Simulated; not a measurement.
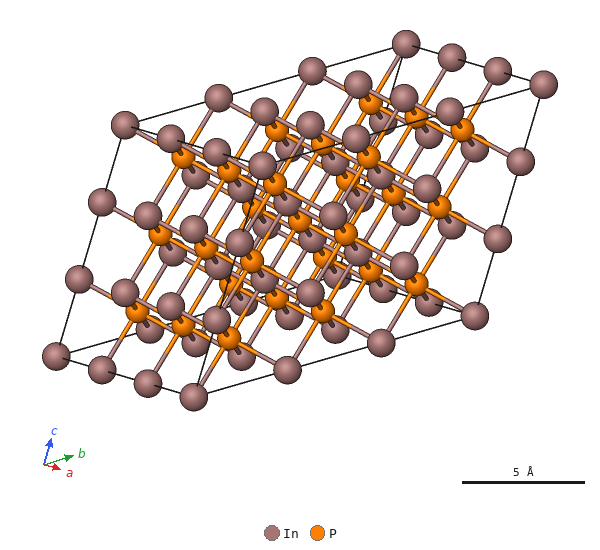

Fig. 1: The structure as given in the input (ball-and-stick view of the cell of the calculation, seen slightly off an axis). An atom can appear more than once, as a periodic image. Near neighbours in the periodic cell (some may lie outside the picture): In has 6 P at 2.85 to 2.86 Å; P has 6 In at 2.85 to 2.86 Å.

# InP: single-point calculation

The run: single-point calculation of InP (Fm-3m, 54 atoms in the cell). Method and program: DFT PBE, scalar-relativistic, plane waves, PAW, no spin polarisation.

The structure derives from an entry of the Crystallography Open Database.

Input
```yaml
crystal:
  lattice:
    - [0.0, 8.565, 8.565]
    - [8.565, 0.0, 8.565]
    - [8.565, 8.565, 0.0]
  atoms:
    - { symbol: In, position: [0.0, 0.0, 0.0] }
    - { symbol: In, position: [0.0, 0.0, 0.333333] }
    - { symbol: In, position: [0.0, 0.0, 0.666667] }
    - { symbol: In, position: [0.0, 0.333333, 0.0] }
    - { symbol: In, position: [0.0, 0.333333, 0.333333] }
    - { symbol: In, position: [0.0, 0.333333, 0.666667] }
    - { symbol: In, position: [0.0, 0.666667, 0.0] }
    - { symbol: In, position: [0.0, 0.666667, 0.333333] }
    - { symbol: In, position: [0.0, 0.666667, 0.666667] }
    - { symbol: In, position: [0.333333, 0.0, 0.0] }
    - { symbol: In, position: [0.333333, 0.0, 0.333333] }
    - { symbol: In, position: [0.333333, 0.0, 0.666667] }
    - { symbol: In, position: [0.333333, 0.333333, 0.0] }
    - { symbol: In, position: [0.333333, 0.333333, 0.333333] }
    - { symbol: In, position: [0.333333, 0.333333, 0.666667] }
    - { symbol: In, position: [0.333333, 0.666667, 0.0] }
    - { symbol: In, position: [0.333333, 0.666667, 0.333333] }
    - { symbol: In, position: [0.333333, 0.666667, 0.666667] }
    - { symbol: In, position: [0.666667, 0.0, 0.0] }
    - { symbol: In, position: [0.666667, 0.0, 0.333333] }
    - { symbol: In, position: [0.666667, 0.0, 0.666667] }
    - { symbol: In, position: [0.666667, 0.333333, 0.0] }
    - { symbol: In, position: [0.666667, 0.333333, 0.333333] }
    - { symbol: In, position: [0.666667, 0.333333, 0.666667] }
    - { symbol: In, position: [0.666667, 0.666667, 0.0] }
    - { symbol: In, position: [0.666667, 0.666667, 0.333333] }
    - { symbol: In, position: [0.666667, 0.666667, 0.666667] }
    - { symbol: P, position: [0.166667, 0.166667, 0.166667] }
    - { symbol: P, position: [0.166667, 0.166667, 0.5] }
    - { symbol: P, position: [0.166667, 0.166667, 0.833333] }
    - { symbol: P, position: [0.166667, 0.5, 0.166667] }
    - { symbol: P, position: [0.166667, 0.5, 0.5] }
    - { symbol: P, position: [0.166667, 0.5, 0.833333] }
    - { symbol: P, position: [0.166667, 0.833333, 0.166667] }
    - { symbol: P, position: [0.166667, 0.833333, 0.5] }
    - { symbol: P, position: [0.166667, 0.833333, 0.833333] }
    - { symbol: P, position: [0.5, 0.166667, 0.166667] }
    - { symbol: P, position: [0.5, 0.166667, 0.5] }
    - { symbol: P, position: [0.5, 0.166667, 0.833333] }
    - { symbol: P, position: [0.5, 0.5, 0.166667] }
    - { symbol: P, position: [0.5, 0.5, 0.5] }
    - { symbol: P, position: [0.5, 0.5, 0.833333] }
    - { symbol: P, position: [0.5, 0.833333, 0.166667] }
    - { symbol: P, position: [0.5, 0.833333, 0.5] }
    - { symbol: P, position: [0.5, 0.833333, 0.833333] }
    - { symbol: P, position: [0.833333, 0.166667, 0.166667] }
    - { symbol: P, position: [0.833333, 0.166667, 0.5] }
    - { symbol: P, position: [0.833333, 0.166667, 0.833333] }
    - { symbol: P, position: [0.833333, 0.5, 0.166667] }
    - { symbol: P, position: [0.833333, 0.5, 0.5] }
    - { symbol: P, position: [0.833333, 0.5, 0.833333] }
    - { symbol: P, position: [0.833333, 0.833333, 0.166667] }
    - { symbol: P, position: [0.833333, 0.833333, 0.5] }
    - { symbol: P, position: [0.833333, 0.833333, 0.833333] }
basis:
  ecutwfc: 420
  fft_grid_basis: typed
kpoints:
  mp_grid: { grid: [1, 1, 1] }
hamiltonian:
  xc: pbe
  pseudopotentials: { kind: paw }
scf:
  occupations: { method: gaussian, width: 0.05 }
output:
  forces: true
  stress: false
  eigenvalues: true
  bader: false
  write_density: true
  volumetric_format: npy
```

Hardware: 8 threads of Arm Neoverse V1, 24 GiB of memory available, shared host.

Run as:
```bash
dft run input.yaml --threads 8 --pin off --max-ram 16384MiB --backend cpu --events-out ev --progress --plain --runs-dir out
```

Log
```
Warning: the atoms were moved onto the symmetric positions of the space group found under crystal.symmetry.tolerance 1.0e-5 (fractional; no operation is sought that the atoms, as they stand in a round, miss by more than twice it, and no atom is moved by as much as it), and the run uses the moved positions. Before a round's move an operation carried an atom to 1.98e-5 Å from where it should land, the largest such distance. Atom 13 (counting from 0) moved farthest, by 9.89e-6 Å; the longest move in fractions of the cell, of whichever atom, is 0.05 of the tolerance, in 1 round. To run the atoms as typed, lower crystal.symmetry.tolerance until the operations that they miss are no longer found, or set crystal.symmetry.detect: false (a key that needs symmetry detection or time reversal refuses this as the deck is read). The positions used, in the order of the run's atom list: position: [0.0, 0.0, 0.0]; position: [0.0, 0.0, 0.3333333333333333]; position: [0.0, 0.0, 0.6666666666666666]; position: [0.0, 0.3333333333333333, 0.0]; position: [0.0, 0.3333333333333333, 0.3333333333333333]; position: [0.0, 0.3333333333333333, 0.6666666666666666]; position: [0.0, 0.6666666666666666, 0.0]; position: [0.0, 0.6666666666666666, 0.3333333333333333]; position: [0.0, 0.6666666666666666, 0.6666666666666666]; position: [0.3333333333333333, 0.0, 0.0]; position: [0.3333333333333333, 0.0, 0.3333333333333333]; position: [0.3333333333333333, 0.0, 0.6666666666666666]; position: [0.3333333333333333, 0.3333333333333333, 0.0]; position: [0.3333333333333333, 0.3333333333333333, 0.3333333333333333]; position: [0.3333333333333333, 0.3333333333333333, 0.6666666666666666]; position: [0.3333333333333333, 0.6666666666666666, 0.0]; position: [0.3333333333333333, 0.6666666666666666, 0.3333333333333333]; position: [0.3333333333333333, 0.6666666666666666, 0.6666666666666666]; position: [0.6666666666666666, 0.0, 0.0]; position: [0.6666666666666666, 0.0, 0.3333333333333333]; position: [0.6666666666666666, 0.0, 0.6666666666666666]; position: [0.6666666666666666, 0.3333333333333333, 0.0]; position: [0.6666666666666666, 0.3333333333333333, 0.3333333333333333]; position: [0.6666666666666666, 0.3333333333333333, 0.6666666666666666]; position: [0.6666666666666666, 0.6666666666666666, 0.0]; position: [0.6666666666666666, 0.6666666666666666, 0.3333333333333333]; position: [0.6666666666666666, 0.6666666666666666, 0.6666666666666666]; position: [0.16666666666666666, 0.16666666666666666, 0.16666666666666666]; position: [0.16666666666666666, 0.16666666666666666, 0.5]; position: [0.16666666666666666, 0.16666666666666666, 0.8333333333333333]; position: [0.16666666666666666, 0.5, 0.16666666666666666]; position: [0.16666666666666666, 0.5, 0.5]; position: [0.16666666666666666, 0.5, 0.8333333333333333]; position: [0.16666666666666666, 0.8333333333333333, 0.16666666666666666]; position: [0.16666666666666666, 0.8333333333333333, 0.5]; position: [0.16666666666666666, 0.8333333333333333, 0.8333333333333333]; position: [0.5, 0.16666666666666666, 0.16666666666666666]; position: [0.5, 0.16666666666666666, 0.5]; position: [0.5, 0.16666666666666666, 0.8333333333333333]; position: [0.5, 0.5, 0.16666666666666666]; position: [0.5, 0.5, 0.5]; position: [0.5, 0.5, 0.8333333333333333]; position: [0.5, 0.8333333333333333, 0.16666666666666666]; position: [0.5, 0.8333333333333333, 0.5]; position: [0.5, 0.8333333333333333, 0.8333333333333333]; position: [0.8333333333333333, 0.16666666666666666, 0.16666666666666666]; position: [0.8333333333333333, 0.16666666666666666, 0.5]; position: [0.8333333333333333, 0.16666666666666666, 0.8333333333333333]; position: [0.8333333333333333, 0.5, 0.16666666666666666]; position: [0.8333333333333333, 0.5, 0.5]; position: [0.8333333333333333, 0.5, 0.8333333333333333]; position: [0.8333333333333333, 0.8333333333333333, 0.16666666666666666]; position: [0.8333333333333333, 0.8333333333333333, 0.5]; position: [0.8333333333333333, 0.8333333333333333, 0.8333333333333333];
Engine: dft, aarch64-unknown-linux-gnu
Pseudopotentials: kind: paw
Pseudopotential: In, paw, valence charge 13, recommended cutoff 420 eV (normal), In.paw
Pseudopotential: P, paw, valence charge 5, recommended cutoff 420 eV (normal), P.paw
Functional definition: PBE
  parameter kappa = 0.804
  parameter beta = 0.06672455060314922
  exchange = pbe_x(kappa = kappa, mu = beta*pi^2/3)
  correlation = pbe_c(beta = beta)
Crystal: 54 atoms, lattice volume = 1256.644 Å³
Basis set: ecut = 420 eV, 24597 PW (Γ), exchange–correlation on 162×162×162 points (8 copies of the dense FFT grid, shifted against one another)
Bands: 297, of which v1, the nominal top of the filled ones, is band 243 counted from 1 (242 counted from 0)
Symmetry: 1296 space group operations
Space group: Fm-3m (ITA 225), of the structure as read, at distance tolerance 1.1e-4 Å
k-points: 1
Non-local potential: In, projectors of the file, l = 0: 2, l = 1: 2, l = 2: 2, l = 3: 2
Non-local potential: P, projectors of the file, l = 0: 2, l = 1: 2, l = 2: 2
PAW form: soft (Blöchl's): semilocal exchange-correlation on the pseudo side does not see the compensation charge
PAW one-centre angular grid: In, 590 points (default); XC on 64 Gauss nodes
PAW one-centre angular grid: P, 110 points (default); XC on 64 Gauss nodes
Initial density: superposition of atomic densities (neutral atoms: chi_scale 0, normalization atom), corrected by the library's trained network
Initial wavefunctions: pseudopotential atomic-orbital guess
Functional: x = pbe(κ = 0.804, μ = 0.2195149727645171), c = pbe(β = 0.06672455060314922)
SCF iter   1: F=—  HF=-171528.388610 eV  |F-HF|=—  |Δ(HF+E_count)|=         —  Δρ=3.14e-3  dr2=2.35e-1  ethr=1.77e-3  ⟨swp⟩=7.0  Hψ=1127  notcnv=0  defer=3
preconditioner: auto → Resta (q_TF=auto, 2.329 Å⁻¹)  ε∞=4.3  [insulator: Δε(μ)=0.722 eV  Ē_g=12.676 eV  σ=0.050 eV  W_gap=0.56  n_scr=282 (ndim 8)  ℏωp=23.1 eV  f_vac=0.000  D(μ)=356.64/eV (n_scr^D=7798)  ε∞_Penn≈4.3]
SCF iter   2: F=—  HF=-171528.298795 eV  |F-HF|=—  |Δ(HF+E_count)|=   8.98e-2  Δρ=2.32e-3  dr2=7.21e-2  ethr=4.84e-5  ⟨swp⟩=3.0  Hψ=557  notcnv=0  defer=27
SCF iter   3: F=—  HF=-171528.289811 eV  |F-HF|=—  |Δ(HF+E_count)|=   8.98e-3  Δρ=5.97e-4  dr2=7.29e-3  ethr=1.48e-5  ⟨swp⟩=3.0  Hψ=571  notcnv=0  defer=27
SCF iter   4: F=—  HF=-171528.288524 eV  |F-HF|=—  |Δ(HF+E_count)|=   1.29e-3  Δρ=2.14e-4  dr2=7.12e-4  ethr=1.50e-6  ⟨swp⟩=2.0  Hψ=494  notcnv=0  defer=27
SCF iter   5: F=—  HF=-171528.288794 eV  |F-HF|=—  |Δ(HF+E_count)|=   2.70e-4  Δρ=5.63e-5  dr2=3.17e-5  ethr=1.46e-7  ⟨swp⟩=2.0  Hψ=496  notcnv=0  defer=27
SCF iter   6: F=—  HF=-171528.289587 eV  |F-HF|=—  |Δ(HF+E_count)|=   7.93e-4  Δρ=5.31e-6  dr2=3.55e-7  ethr=6.52e-9  ⟨swp⟩=2.0  Hψ=512  notcnv=0  defer=27
SCF iter   7: F=-171528.289588 eV  HF=-171528.289588 eV  |F-HF|=1.89e-9  |Δ(HF+E_count)|=   9.25e-7  Δρ=1.06e-6  dr2=7.76e-9  ethr=2.06e-11  ⟨swp⟩=57.0  Hψ=2059  notcnv=0
SCF 1 converged in 7 iterations: F = -171528.289588 eV  dr2 = 7.76e-9
  greatest PAW one-centre occupation: 0.982 electrons in one spin orbital (limit 2), on the In atom at site 26 (counted from 0), in its partial waves of l = 2
SCF converged after 7 iterations
Free energy (F): -171528.289588 eV
Harris-Foulkes:  -171528.289588 eV  (|F-HF|=1.89e-9)
Internal energy: -171527.843783 eV  (E = F + TS)
E sigma→0 (E₀):  -171528.066686 eV
Entropy (-TS):   -0.445804 eV (-8.256 meV/atom)
Fermi energy:    7.960404 eV
--- Per-component energies (eV) ---
  E_band       = -853.506726
  E_kinetic    = 8373.758685
  E_local      = -33881.985533  (includes V_loc(G=0)·N_el)
  E_nonlocal   = 10826.848348
  E_hartree    = 13237.181005
  E_xc         = -7437.190011
  E_vxc        = -4273.240304  (∫ρ·V_xc dr)
  E_paw        = -127542.000180  (= ΣΔE_a)
  E_vpaw       = -8373.239960  (= ΣTr[D̂ρ^β])
  E_aug_tail   = 0.000779  (compensation charges beyond the density's cutoff)
  E_ewald      = -35104.456876
  E_smearing   = -0.445804  (= −TS)
  E_closure    = 0.000000  (closes the sum)
  Σ components = -171528.289588   (vs F -171528.289588, Δ=0.00e0)
--- Forces (eV/Å), atoms counted from 1 ---
  atom   1  In    -0.00000000    -0.00000000    -0.00000000
  atom   2  In    -0.00000000    -0.00000000     0.00000000
  atom   3  In    -0.00000000    -0.00000000    -0.00000000
  atom   4  In     0.00000000    -0.00000000     0.00000000
  atom   5  In    -0.00000000    -0.00000000     0.00000000
  atom   6  In    -0.00000000    -0.00000000     0.00000000
  atom   7  In    -0.00000000    -0.00000000    -0.00000000
  atom   8  In    -0.00000000    -0.00000000    -0.00000000
  atom   9  In    -0.00000000    -0.00000000    -0.00000000
  atom  10  In    -0.00000000    -0.00000000    -0.00000000
  atom  11  In    -0.00000000    -0.00000000    -0.00000000
  atom  12  In    -0.00000000    -0.00000000    -0.00000000
  atom  13  In    -0.00000000    -0.00000000    -0.00000000
  atom  14  In    -0.00000000    -0.00000000     0.00000000
  atom  15  In    -0.00000000    -0.00000000     0.00000000
  atom  16  In    -0.00000000    -0.00000000    -0.00000000
  atom  17  In     0.00000000    -0.00000000     0.00000000
  atom  18  In    -0.00000000    -0.00000000    -0.00000000
  atom  19  In    -0.00000000    -0.00000000     0.00000000
  atom  20  In    -0.00000000    -0.00000000     0.00000000
  atom  21  In    -0.00000000    -0.00000000     0.00000000
  atom  22  In    -0.00000000    -0.00000000     0.00000000
  atom  23  In    -0.00000000    -0.00000000     0.00000000
  atom  24  In    -0.00000000    -0.00000000     0.00000000
  atom  25  In    -0.00000000    -0.00000000     0.00000000
  atom  26  In    -0.00000000    -0.00000000     0.00000000
  atom  27  In    -0.00000000    -0.00000000     0.00000000
  atom  28  P      0.00000000     0.00000000    -0.00000000
  atom  29  P      0.00000000     0.00000000     0.00000000
  atom  30  P      0.00000000     0.00000000    -0.00000000
  atom  31  P     -0.00000000    -0.00000000    -0.00000000
  atom  32  P      0.00000000     0.00000000    -0.00000000
  atom  33  P      0.00000000    -0.00000000     0.00000000
  atom  34  P      0.00000000    -0.00000000     0.00000000
  atom  35  P      0.00000000    -0.00000000    -0.00000000
  atom  36  P      0.00000000    -0.00000000     0.00000000
  atom  37  P      0.00000000     0.00000000     0.00000000
  atom  38  P      0.00000000     0.00000000     0.00000000
  atom  39  P      0.00000000     0.00000000     0.00000000
  atom  40  P      0.00000000     0.00000000    -0.00000000
  atom  41  P      0.00000000    -0.00000000     0.00000000
  atom  42  P      0.00000000     0.00000000     0.00000000
  atom  43  P      0.00000000    -0.00000000    -0.00000000
  atom  44  P      0.00000000     0.00000000     0.00000000
  atom  45  P      0.00000000    -0.00000000    -0.00000000
  atom  46  P      0.00000000     0.00000000    -0.00000000
  atom  47  P      0.00000000    -0.00000000    -0.00000000
  atom  48  P      0.00000000     0.00000000    -0.00000000
  atom  49  P      0.00000000     0.00000000     0.00000000
  atom  50  P      0.00000000    -0.00000000     0.00000000
  atom  51  P      0.00000000    -0.00000000     0.00000000
  atom  52  P      0.00000000    -0.00000000     0.00000000
  atom  53  P      0.00000000     0.00000000     0.00000000
  atom  54  P      0.00000000     0.00000000    -0.00000000
  max |Σ_I F_I| component: 1.45e-23 eV/Å
--- Band table (eV) ---
  k-point 0: bands = ["-6.2544", "-6.2544", "-6.2544", "-6.2544", "-6.2544", "-6.2544", "-6.2357", "-6.2357", "-6.2357", "-6.2357", ... 87 levels left out ..., "-6.0479", "-6.0479", "-6.0479", "-6.0479", "-6.0479", "-6.0479", "-6.0479", "-6.0479", "-6.0479", "-6.0479", "-6.0479", "-6.0479", "-6.0479", "-6.0479", "-6.0320", "-6.0320", "-6.0320", "-6.0320", "-6.0320", "-6.0320", "-6.0320", "-6.0320", "-6.0320", "-6.0320", "-6.0320", "-6.0320", "-6.0288", "-6.0288", "-6.0288",
      "-6.0288", "-6.0288", "-6.0288", "-6.0288", "-6.0288", "-6.0288", "-6.0288", "-6.0288", "-6.0288", "-3.4026", "-2.2770", "-2.2770", "-2.2770", "-2.2770", "-2.2770", "-2.2770", "-2.2770", "-2.2770", "-1.7745", "-1.7745", "-1.7745", "-1.7745", "-1.7745", "-1.7745", "-0.9944", "-0.9944", "-0.9944", "-0.9944", "-0.9944", "-0.9944", "-0.9944", "-0.9944", "-0.9944", "-0.9944", "-0.9944", "-0.9944", "2.8371", "2.8371", "2.8371", "2.8371",
      "2.8371", "2.8371", "2.8371", "2.8371", "2.8371", "2.8371", "2.8371", "2.8371", "2.9879", "2.9879", "2.9879", "2.9879", "2.9879", "2.9879", "2.9879", "2.9879", "4.2006", "4.2006", "4.2006", "4.2006", "4.2006", "4.2006", "4.4604", "4.4604", "4.4604", "4.4604", "4.4604", "4.4604", "4.4604", "4.4604", "4.4604", "4.4604", "4.4604", "4.4604", "6.3063", "6.3063", "6.3063", "6.3063", "6.3063", "6.3063",
      "6.3063", "6.3063", "6.3063", "6.3063", "6.3063", "6.3063", "6.9336", "6.9336", "6.9336", "6.9336", "6.9336", "6.9336", "6.9336", "6.9336", "6.9336", "6.9336", "6.9336", "6.9336", "7.1170", "7.1170", "7.1170", "7.1170", "7.1170", "7.1170", "7.7438", "7.7438", "7.7438", "7.8092", "7.9548", "7.9548", "7.9548", "7.9548", "7.9548", "7.9548", "7.9548", "7.9548", "7.9548", "7.9548", "7.9548", "7.9548",
      "7.9548", "7.9548", "7.9548", "7.9548", "8.7201", "8.7201", "8.7201", "8.7201", "8.7201", "8.7201", "8.7201", "8.7201", "8.7201", "8.7201", "8.7201", "8.7201", "10.4722", "10.4722", "10.4722", "10.4722", "10.4722", "10.4722", "10.4722", "10.4722", "12.0777", "12.0777", "12.0777", "12.0777", "12.0777", "12.0777", "12.0777", "12.0777", "12.0777", "12.0777", "12.0777", "12.0777", "12.0777", "12.0777", "12.0777", "12.0777",
      "12.4171", "12.4171", "12.4171", "12.4171", "12.4171", "12.4171", "12.6830", "12.6830", "12.6830", "12.6830", "12.6830"]
```

Key numbers

- outcome: converged
- space group (tolerance 0.01 Å): Fm-3m (225)
- electrons treated: 486
- free energy: −171528.2896 eV
- Fermi energy: 7.960 eV
- gap on the k-point mesh: none (metallic)
- largest force (length of the vector): under 0.001 eV/Å
- wall time: 6 s (CPU time 42 s)
- peak memory: 1.4 GiB

The program warns: the structure was made exactly symmetric. The k-point mesh is coarse for a cell of this size, so the results may not be converged.
